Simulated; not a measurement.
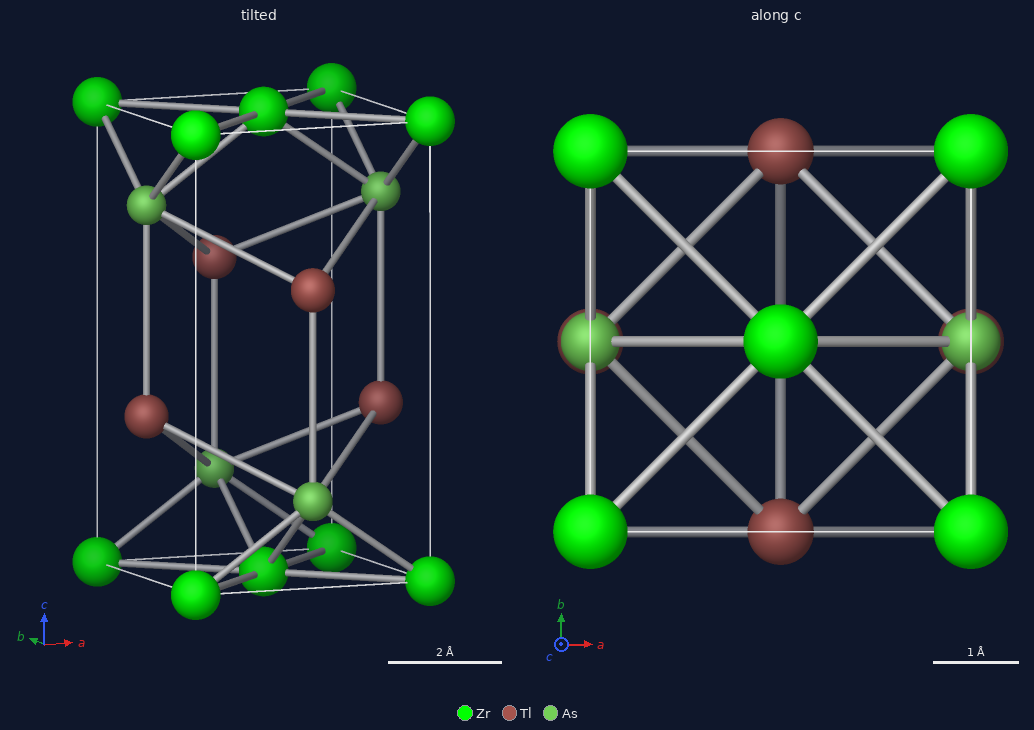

Ball-and-stick drawing of the structure, looking slightly off an axis and along the c axis. The frame is the conventional unit cell; atoms at its boundary are shown with their periodic copies. Cell: a = 4.50 Å, b = 4.50 Å, c = 8.23 Å, α = 90.00°, β = 90.00°, γ = 90.00°.

Origin of the cell: a structure type filled with these elements by a generator (whether the compound takes this form wasn't checked). Earlier steps of the study may have refined or changed the cell and positions. It went into a calculation with the program.

Caption:

It has the composition ZrTlAs. The atoms follow space group P4/nmm (No. 129); the Bravais lattice is primitive tetragonal. In terms of structure types, this is PbFCl type. Content of the cell: 2 Zr, 2 Tl, 2 As (Z = 2).

Method used: unnamed code, DFT PBE, scalar-relativistic, plane waves, PAW. It ran with a 420 eV plane-wave basis, an 8×8×6 grid in reciprocal space, Gaussian smearing of 0.1 eV, no spin polarisation.

Is the electronic structure metallic or gapped?

A metal: bands cross the Fermi level.

What does a Bader analysis give?

Zr +1.20 e; Tl +0.18 e; As -1.38 e.

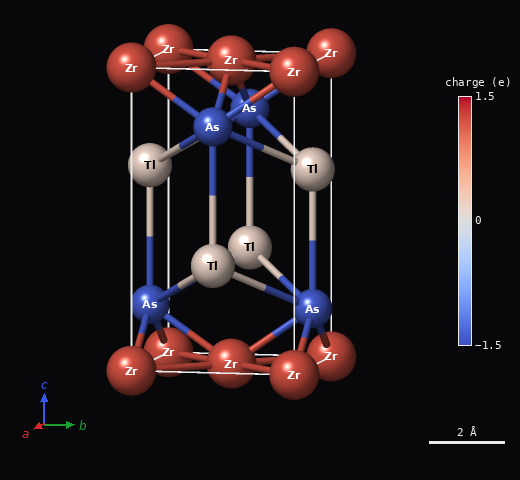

The atoms coloured by those charges. The run's cell of 6 atoms is drawn.

Is the structure relaxed at this level of theory?

Yes. All forces vanish to within 0.01 eV/Å. The pressure is 0.0 GPa, close to zero.

Timing: the PBE single point behind this (6 atoms in its input) took 76 s of wall time on one thread of Intel Xeon 6975P-C (Granite Rapids), with a peak memory of 0.99 GiB. Launch command: `dft run input.yaml --threads 1 --pin off --max-ram 2048MiB --backend cpu --events-out ev --progress --plain --runs-dir out`. The host was shared, and the program was a development build.
